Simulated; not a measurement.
## Ligand exchange: BBr3 + CClF3 → BBr2Cl + CBrF3

Species: BBr3 (boron tribromide) `BrB(Br)Br`, singlet; CClF3 `FC(F)(F)Cl`, singlet; BBr2Cl (dibromo(chloro)borane) `ClB(Br)Br`, singlet; CBrF3 (bromofluoroform) `FC(F)(F)Br`, singlet. The partners trade Br for Cl: B–Br and C–Cl bonds give way to B–Cl and C–Br.

Shapes, held fixed at every level: PBE0-D4/def2-TZVP. Programs: an electronic-structure code. The zero-point and thermal change to 298 K, harmonic and unscaled (PBE0-D4/def2-TZVP), is -0.1 kJ/mol.

**The experiment to reproduce.** Tabulated heats of formation (Active Thermochemical Tables, NIST-JANAF tables): BBr3 -204.2 (JANAF); CClF3 -710.3 (ATcT); BBr2Cl -272.0 (JANAF); CBrF3 -652.2 (ATcT) kJ/mol, which give ΔH(298 K) = -9.7 kJ/mol.

```tsv
level	kind	ΔH (kJ/mol)	computed − measured
SPW92/def2-TZVPP	LDA	-7.1	+2.6
PBE-D4/def2-TZVPP	GGA	-8.8	+0.9
r2SCAN-D4/def2-TZVPP	meta-GGA	-8.2	+1.5
BHLYP-D4/def2-TZVPP	global hybrid	-6.6	+3.0
PBE0-D4/def2-TZVPP	global hybrid	-6.2	+3.5
wB97M-V/def2-TZVPP	range-separated hybrid	-7.7	+2.0
B2PLYP/def2-TZVPP	double hybrid	-7.9	+1.8
CCSD(T)/def2-TZVPP	coupled cluster or CI	-5.3	+4.3
```

Nearest: PBE-D4/def2-TZVPP (+0.9); farthest: CCSD(T)/def2-TZVPP (+4.3). 8 of 8 levels lie within 10 kJ/mol. The tabulated values of BBr3, BBr2Cl are in doubt (older tables, estimates, or at odds with other calculations) and kept here. Relativity is left out for Br. Outer-core shells of Br are correlated, in sets that cover them unevenly.

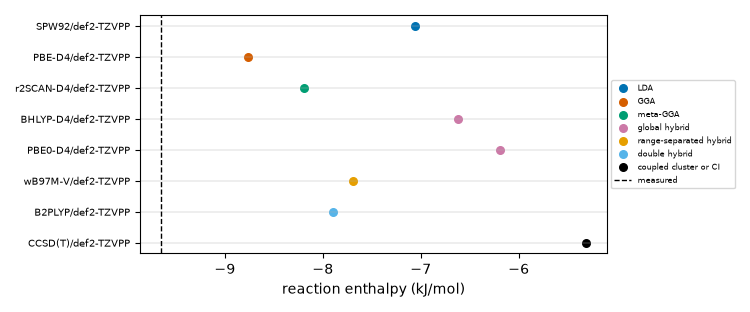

The values of the table, level by level.

Time and hardware: 36 timed runs behind this (inputs of 4 to 5 atoms) took 0.6 to 54 s of wall time each (median 2.8 s), on 2 to 4 threads of Arm Neoverse V1 or Arm Neoverse V2 (where recorded). For example: PBE-D4/def2-TZVPP single point (4 runs), 1.1 to 1.8 s each; PBE0-D4/def2-TZVP vibrational analysis (4 runs), 16 to 54 s each. The times give a sense of scale, and aren't a controlled comparison. Some hosts were shared with other jobs. The program was a development build.
